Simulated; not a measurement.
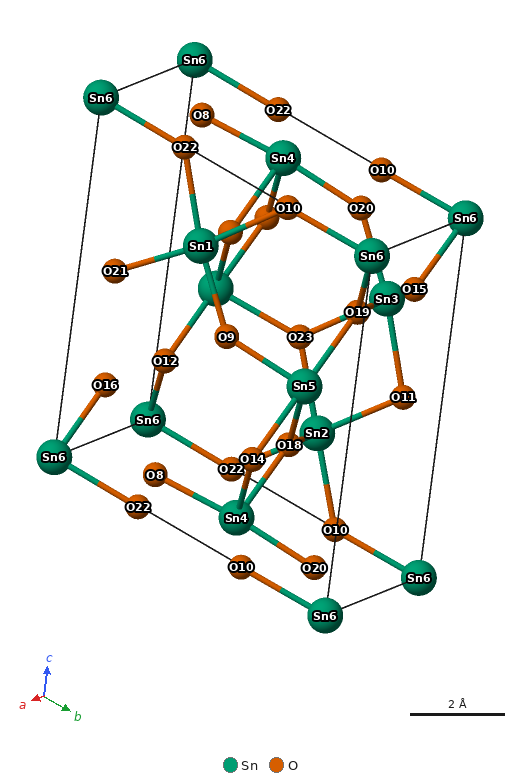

Figure 1. The structure (ball-and-stick view of the cell of the calculation, seen slightly off an axis; atoms are numbered from 1 in the order of the input). An atom can appear more than once, as a periodic image. Near neighbours in the periodic cell (some may lie outside the picture): Sn has 6 O at 2.01 to 2.14 Å; O has 2 Sn at 2.01 to 2.04 Å; O has 3 Sn at 2.07 to 2.14 Å.

## Sn$_{7}$O$_{16}$ (charge −2): single-point calculation (part 1 of 2)

Sn$_{7}$O$_{16}$ (defect cell, 23 atoms in the cell, total charge −2), computed with DFT, PBE, plane waves, PAW, spin-polarised.

The structure derives from a Materials Project entry. Figures and captions count atoms from 1; the log counts them from 0 in places.

The input
```yaml
crystal:
  lattice:
    - [-4.8265176449, 4.828367602, 0.0]
    - [-4.8265176449, -4.828367602, 0.0]
    - [4.8265176449, 0.0, 6.4763333165]
  atoms:
    - { symbol: Sn, position: [0.8661185889, 0.3669519159, 0.7338139756] }
    - { symbol: Sn, position: [0.1232221515, 0.6241159356, 0.2482036828] }
    - { symbol: Sn, position: [0.3804851042, 0.8813585514, 0.7626446447] }
    - { symbol: Sn, position: [0.4978520568, 0.4986948188, -0.0026488699] }
    - { symbol: Sn, position: [0.7485959942, 0.7495174132, 0.49907969] }
    - { symbol: Sn, position: [-0.0017972693, 0.9989900392, -0.0020218023] }
    - { symbol: Sn, position: [0.2484266923, 0.2492732344, 0.4984501093] }
    - { symbol: O, position: [0.4910742019, 0.198665485, -0.0157978492], spin: 0.333 }
    - { symbol: O, position: [0.7553458502, 0.4626542726, 0.5122377077], spin: 0.333 }
    - { symbol: O, position: [-0.002993221, 0.6884237794, -0.0044465252] }
    - { symbol: O, position: [0.2496908184, 0.9410880333, 0.500883759] }
    - { symbol: O, position: [0.3052532214, 0.1243074364, 0.2482612736], spin: 0.333 }
    - { symbol: O, position: [0.5655021597, 0.3710170664, 0.7419488478] }
    - { symbol: O, position: [0.8183476192, 0.6242204874, 0.248245384] }
    - { symbol: O, position: [0.0716770137, 0.8773093755, 0.7544345114] }
    - { symbol: O, position: [0.9414082975, 0.1240189178, 0.248181698], spin: 0.333 }
    - { symbol: O, position: [0.1748355043, 0.3708912814, 0.741956966] }
    - { symbol: O, position: [0.428106783, 0.6241089718, 0.2482206534] }
    - { symbol: O, position: [0.6810712877, 0.8772087146, 0.7544613438] }
    - { symbol: O, position: [0.4909180926, 0.7855036919, -0.0158910778], spin: 0.333 }
    - { symbol: O, position: [0.7552681051, 0.0495942402, 0.5122129366], spin: 0.333 }
    - { symbol: O, position: [0.9969040703, 0.3071767196, -0.0044586605] }
    - { symbol: O, position: [0.2495050399, 0.5598720341, 0.5008982887] }
  host:
    lattice:
      - [4.8265176449, 0.0, 0.0]
      - [0.0, 4.828367602, 0.0]
      - [0.0, 0.0, 3.2381666583]
    atoms:
      - { symbol: Sn, position: [0.5, 0.5, 0.5] }
      - { symbol: Sn, position: [0.0, 0.0, 0.0] }
      - { symbol: O, position: [0.3064962478, 0.3066616295, 0.0] }
      - { symbol: O, position: [0.8064962478, 0.1933383705, 0.5] }
      - { symbol: O, position: [0.1935037522, 0.8066616295, 0.5] }
      - { symbol: O, position: [0.6935037522, 0.6933383705, 0.0] }
total_charge: -2
basis:
  ecutwfc: 420
  xc_grid: 2
kpoints:
  mp_grid: { grid: [2, 2, 2], shift: [0.0, 0.0, 0.0] }
hamiltonian:
  xc: pbe
scf:
  occupations: { method: tetrahedron }
output:
  forces: true
  eigenvalues: true
magnetization:
  spin_polarized: true
```

Machine: 4 threads of Arm Neoverse V1, 24 GiB of memory available, shared host.

Launch command:
```bash
dft run input.yaml --threads 4 --pin off --max-ram 10240MiB --backend cpu --events-out ev --progress --plain --runs-dir out
```

Log
```
Warning: output.forces, output.stress, relax.cell or npt_langevin: where a Kohn–Sham band that disperses or a degenerate level is filled in part under the method tetrahedron, the forces or the stress that this run publishes need not agree with its energy (scf.occupations.method in the input reference, under Limitations); prefer a smearing scheme for the forces or the stress
band count auto-derived: 127 (N_el = 196.0; filled up to band 98; 122 by the electrons, moments and atoms)
Engine: dft, aarch64-unknown-linux-gnu
Pseudopotentials: kind: paw
Pseudopotential: Sn, paw, valence charge 14, recommended cutoff 420 eV (normal), Sn.paw
Pseudopotential: O, paw, valence charge 6, recommended cutoff 420 eV (normal), O.paw
Functional definition: PBE
  parameter kappa = 0.804
  parameter beta = 0.06672455060314922
  exchange = pbe_x(kappa = kappa, mu = beta*pi^2/3)
  correlation = pbe_c(beta = beta)
Crystal: 23 atoms, lattice volume = 301.852 Å³
Basis set: ecut = 420 eV, 5921 PW (Γ), exchange–correlation on 96×96×108 points (8 copies of the dense FFT grid, shifted against one another)
Bands: 127, of which v1, the nominal top of the filled ones, is band 98 counted from 1 (97 counted from 0)
Symmetry: 1 space group operations
Space group: P1 (ITA 1), of the structure as read, at distance tolerance 6.7e-5 Å
Magnetic group: BNS 1.1 (UNI 1), of the structure as read, at distance tolerance 6.7e-5 Å
k-points: 8
Non-local potential: Sn, projectors of the file, l = 0: 2, l = 1: 2, l = 2: 2, l = 3: 2
Non-local potential: O, projectors of the file, l = 0: 2, l = 1: 2, l = 2: 1
PAW form: soft (Blöchl's): semilocal exchange-correlation on the pseudo side does not see the compensation charge
PAW one-centre angular grid: Sn, 590 points (default); XC on 64 Gauss nodes
PAW one-centre angular grid: O, 110 points (default); XC on 64 Gauss nodes
Initial density: superposition of atomic densities (chi_scale 0.1, normalization cell, long waves kept (reshape's long-wave potential 0.22 eV rms))
Starting moments: Σ|m| = 1.998 μB on 6 of 23 sites
Initial wavefunctions: pseudopotential atomic-orbital guess
Functional: x = pbe(κ = 0.804, μ = 0.2195149727645171), c = pbe(β = 0.06672455060314922)
SCF iter   1: F=—  HF=-51222.996482 eV  |F-HF|=—  |Δ(HF+E_count)|=         —  Δρ=4.20e-2 (↑3.50e-2 ↓4.20e-2)  dr2=1.42e1  dr2_m=2.66e-1  M=0.926 μB ∫|m|=1.222 μB  β_m=0.30  ethr=3.10e-3  ⟨swp⟩=5.1  Hψ=7585  notcnv=0  defer=133
preconditioner: auto → Kerker (q_TF=auto, 2.539 Å⁻¹)  [metal: no gap  n_scr=84 (ndim 8)  ℏωp=29.9 eV  f_vac=0.024]
spin=Collinear: Kerker preconditioning applied to the charge; magnetization (m = ρ↑ − ρ↓) channel mixes plain (no charge-response kernel on spin).
SCF iter   2: F=—  HF=-51222.104164 eV  |F-HF|=—  |Δ(HF+E_count)|=   8.92e-1  Δρ=2.69e-2 (↑2.56e-2 ↓2.69e-2)  dr2=5.67e0  dr2_m=1.35e-1  M=1.935 μB ∫|m|=2.059 μB  β_m=0.30  ethr=3.10e-3  ⟨swp⟩=2.0  Hψ=2470  notcnv=0  defer=337
SCF iter   3: F=—  HF=-51221.781097 eV  |F-HF|=—  |Δ(HF+E_count)|=   3.23e-1  Δρ=2.11e-2 (↑1.90e-2 ↓2.11e-2)  dr2=2.47e0  dr2_m=2.14e-1  M=1.985 μB ∫|m|=2.122 μB  β_m=0.30  ethr=2.89e-3  ⟨swp⟩=2.0  Hψ=1837  notcnv=0  defer=337
SCF iter   4: F=—  HF=-51221.674532 eV  |F-HF|=—  |Δ(HF+E_count)|=   1.07e-1  Δρ=1.18e-2 (↑7.88e-3 ↓1.18e-2)  dr2=4.81e-1  dr2_m=1.08e-1  M=1.964 μB ∫|m|=2.109 μB  β_m=0.30  ethr=1.26e-3  ⟨swp⟩=2.9  Hψ=3347  notcnv=0  defer=338
SCF iter   5: F=—  HF=-51221.713683 eV  |F-HF|=—  |Δ(HF+E_count)|=   3.92e-2  Δρ=5.76e-3 (↑4.61e-3 ↓5.76e-3)  dr2=1.22e-1  dr2_m=4.32e-2  M=1.993 μB ∫|m|=2.149 μB  β_m=1.00  ethr=2.46e-4  ⟨swp⟩=2.1  Hψ=2655  notcnv=0  defer=338
SCF iter   6: F=—  HF=-51221.735185 eV  |F-HF|=—  |Δ(HF+E_count)|=   2.15e-2  Δρ=2.86e-3 (↑1.96e-3 ↓2.86e-3)  dr2=2.06e-2  dr2_m=8.46e-3  M=1.998 μB ∫|m|=2.184 μB  β_m=0.30  ethr=6.25e-5  ⟨swp⟩=2.3  Hψ=2872  notcnv=0  defer=338
SCF iter   7: F=—  HF=-51221.757647 eV  |F-HF|=—  |Δ(HF+E_count)|=   2.25e-2  Δρ=2.76e-3 (↑1.17e-3 ↓2.76e-3)  dr2=2.31e-2  dr2_m=8.06e-3  M=1.998 μB ∫|m|=2.187 μB  β_m=0.30  ethr=1.05e-5  ⟨swp⟩=2.0  Hψ=2465  notcnv=0  defer=338
SCF iter   8: F=—  HF=-51221.764578 eV  |F-HF|=—  |Δ(HF+E_count)|=   6.93e-3  Δρ=1.35e-3 (↑9.63e-4 ↓1.35e-3)  dr2=4.59e-3  dr2_m=3.19e-3  M=1.999 μB ∫|m|=2.191 μB  β_m=0.30  ethr=1.05e-5  ⟨swp⟩=2.0  Hψ=2206  notcnv=0  defer=338
SCF iter   9: F=—  HF=-51221.767020 eV  |F-HF|=—  |Δ(HF+E_count)|=   2.44e-3  Δρ=8.21e-4 (↑8.21e-4 ↓8.04e-4)  dr2=1.42e-3  dr2_m=1.66e-3  M=1.999 μB ∫|m|=2.194 μB  β_m=0.30  ethr=2.34e-6  ⟨swp⟩=2.0  Hψ=2295  notcnv=0  defer=338
SCF iter  10: F=—  HF=-51221.768180 eV  |F-HF|=—  |Δ(HF+E_count)|=   1.16e-3  Δρ=6.62e-4 (↑6.48e-4 ↓6.62e-4)  dr2=8.82e-4  dr2_m=1.06e-3  M=1.999 μB ∫|m|=2.196 μB  β_m=0.30  ethr=7.26e-7  ⟨swp⟩=2.0  Hψ=2439  notcnv=0  defer=338
Mixer restart at iter 10: flushing history
spin-set hold released at iteration 10 (site moments contracting): the magnetisation degrees of freedom join the quasi-Newton model from the next iteration; the mixer history was flushed
SCF iter  11: F=—  HF=-51221.768881 eV  |F-HF|=—  |Δ(HF+E_count)|=   7.01e-4  Δρ=5.14e-4 (↑5.05e-4 ↓5.14e-4)  dr2=6.00e-4  dr2_m=6.50e-4  M=1.999 μB ∫|m|=2.198 μB  β_m=0.65  ethr=4.50e-7  ⟨swp⟩=2.0  Hψ=2361  notcnv=0  defer=338
SCF iter  12: F=—  HF=-51221.769693 eV  |F-HF|=—  |Δ(HF+E_count)|=   8.12e-4  Δρ=3.32e-4 (↑8.01e-5 ↓3.32e-4)  dr2=8.12e-4  dr2_m=5.88e-5  M=2.000 μB ∫|m|=2.204 μB  β_m=0.60  ethr=3.06e-7  ⟨swp⟩=2.9  Hψ=3440  notcnv=0  defer=338
SCF iter  13: F=—  HF=-51221.769726 eV  |F-HF|=—  |Δ(HF+E_count)|=   3.29e-5  Δρ=1.42e-4 (↑6.41e-5 ↓1.42e-4)  dr2=1.78e-4  dr2_m=1.05e-5  M=2.000 μB ∫|m|=2.205 μB  β_m=0.77  ethr=3.06e-7  ⟨swp⟩=2.0  Hψ=2210  notcnv=0  defer=338
SCF iter  14: F=—  HF=-51221.769813 eV  |F-HF|=—  |Δ(HF+E_count)|=   8.69e-5  Δρ=2.88e-4 (↑5.94e-5 ↓2.88e-4)  dr2=4.08e-4  dr2_m=4.54e-5  M=2.000 μB ∫|m|=2.206 μB  β_m=0.56  ethr=9.07e-8  ⟨swp⟩=2.1  Hψ=2619  notcnv=0  defer=338  recentre
SCF iter  15: F=—  HF=-51221.769747 eV  |F-HF|=—  |Δ(HF+E_count)|=   6.55e-5  Δρ=6.78e-5 (↑2.69e-5 ↓6.78e-5)  dr2=4.02e-5  dr2_m=2.77e-6  M=2.000 μB ∫|m|=2.205 μB  β_m=0.65  ethr=9.07e-8  ⟨swp⟩=2.0  Hψ=2368  notcnv=0  defer=338
SCF iter  16: F=—  HF=-51221.769619 eV  |F-HF|=—  |Δ(HF+E_count)|=   1.29e-4  Δρ=7.13e-5 (↑2.61e-5 ↓7.13e-5)  dr2=3.79e-5  dr2_m=2.20e-6  M=2.000 μB ∫|m|=2.205 μB  β_m=0.56  ethr=2.05e-8  ⟨swp⟩=2.0  Hψ=2471  notcnv=0  defer=338
SCF iter  17: F=—  HF=-51221.769639 eV  |F-HF|=—  |Δ(HF+E_count)|=   2.02e-5  Δρ=1.85e-5 (↑9.93e-6 ↓1.85e-5)  dr2=3.37e-6  dr2_m=2.29e-7  M=2.000 μB ∫|m|=2.205 μB  β_m=0.67  ethr=1.93e-8  ⟨swp⟩=2.0  Hψ=1968  notcnv=0  defer=338
SCF iter  18: F=—  HF=-51221.769639 eV  |F-HF|=—  |Δ(HF+E_count)|=   2.97e-7  Δρ=1.02e-5 (↑5.80e-6 ↓1.02e-5)  dr2=1.39e-6  dr2_m=4.10e-8  M=2.000 μB ∫|m|=2.205 μB  β_m=0.70  ethr=1.72e-9  ⟨swp⟩=2.0  Hψ=2619  notcnv=0  defer=338
SCF iter  19: F=—  HF=-51221.769639 eV  |F-HF|=—  |Δ(HF+E_count)|=   5.94e-7  Δρ=1.22e-5 (↑4.33e-6 ↓1.22e-5)  dr2=1.12e-6  dr2_m=6.77e-8  M=2.000 μB ∫|m|=2.205 μB  β_m=0.66  ethr=7.08e-10  ⟨swp⟩=2.0  Hψ=2262  notcnv=0  defer=338
SCF iter  20: F=—  HF=-51221.769639 eV  |F-HF|=—  |Δ(HF+E_count)|=   1.49e-7  Δρ=5.81e-6 (↑3.85e-6 ↓5.81e-6)  dr2=3.35e-7  dr2_m=8.94e-9  M=2.000 μB ∫|m|=2.205 μB  β_m=0.59  ethr=5.70e-10  ⟨swp⟩=2.0  Hψ=2142  notcnv=0  defer=338
SCF iter  21: F=—  HF=-51221.769639 eV  |F-HF|=—  |Δ(HF+E_count)|=   3.00e-7  Δρ=5.66e-6 (↑2.10e-6 ↓5.66e-6)  dr2=2.58e-7  dr2_m=1.43e-8  M=2.000 μB ∫|m|=2.205 μB  β_m=0.51  ethr=1.71e-10  ⟨swp⟩=2.0  Hψ=2609  notcnv=0  defer=338
SCF iter  22: F=—  HF=-51221.769638 eV  |F-HF|=—  |Δ(HF+E_count)|=   9.54e-7  Δρ=4.08e-6 (↑1.38e-6 ↓4.08e-6)  dr2=1.18e-7  dr2_m=9.27e-9  M=2.000 μB ∫|m|=2.205 μB  β_m=0.45  ethr=1.32e-10  ⟨swp⟩=2.0  Hψ=2232  notcnv=0  defer=338
SCF iter  23: F=-51221.769637 eV  HF=-51221.769637 eV  |F-HF|=7.64e-9  |Δ(HF+E_count)|=   9.76e-7  Δρ=1.49e-6 (↑8.15e-7 ↓1.49e-6)  dr2=2.15e-8  dr2_m=1.55e-9  M=2.000 μB ∫|m|=2.205 μB  ethr=5.10e-11  ⟨swp⟩=8.2  Hψ=7998  notcnv=0
SCF 1 converged in 23 iterations: F = -51221.769637 eV  dr2 = 2.15e-8
  greatest PAW one-centre occupation: 0.996 electrons in one spin orbital (limit 2), on the Sn atom at site 6 (counted from 0), in its partial waves of l = 2
```

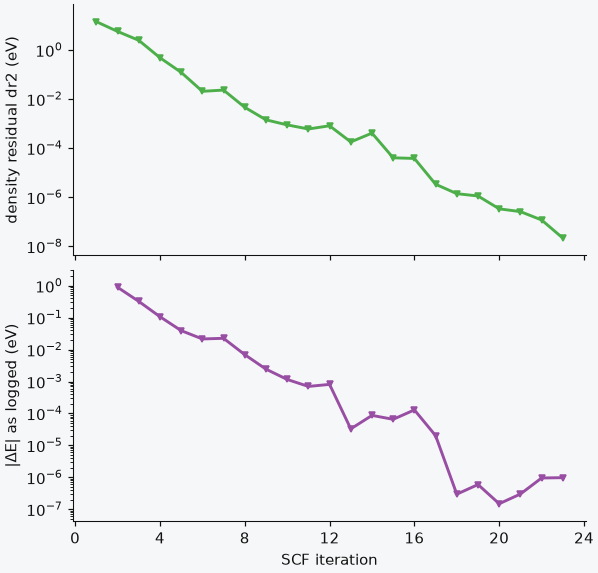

Figure 2. Convergence of the self-consistent field: density residual dr2 and size of the energy change against the SCF iteration. The residual comes down, with one marked jump up, by a factor of about 2.5, at step 14.

```
this state was not tested for a lower state beside it, because cold or Methfessel-Paxton smearing, or corrected tetrahedra, fill the levels in a way that the test cannot read (fill_not_monotonic; see scf.lower_state_search)
SCF converged after 23 iterations
Magnetization: 1.9997 μB (98.9998 up, 97.0002 down)
Absolute magnetization: 2.2030 μB (∫|ρ↑−ρ↓|, with the PAW one-centre terms)
Spin contamination: 0.0084 ħ² per cell (⟨S²⟩ above its minimum at these occupations)
```

Timing: the run behind this (23 atoms in its input) needed 21 s of wall time on 4 threads of Arm Neoverse V1. The machine was shared, so the time is rough. The program was a development build.
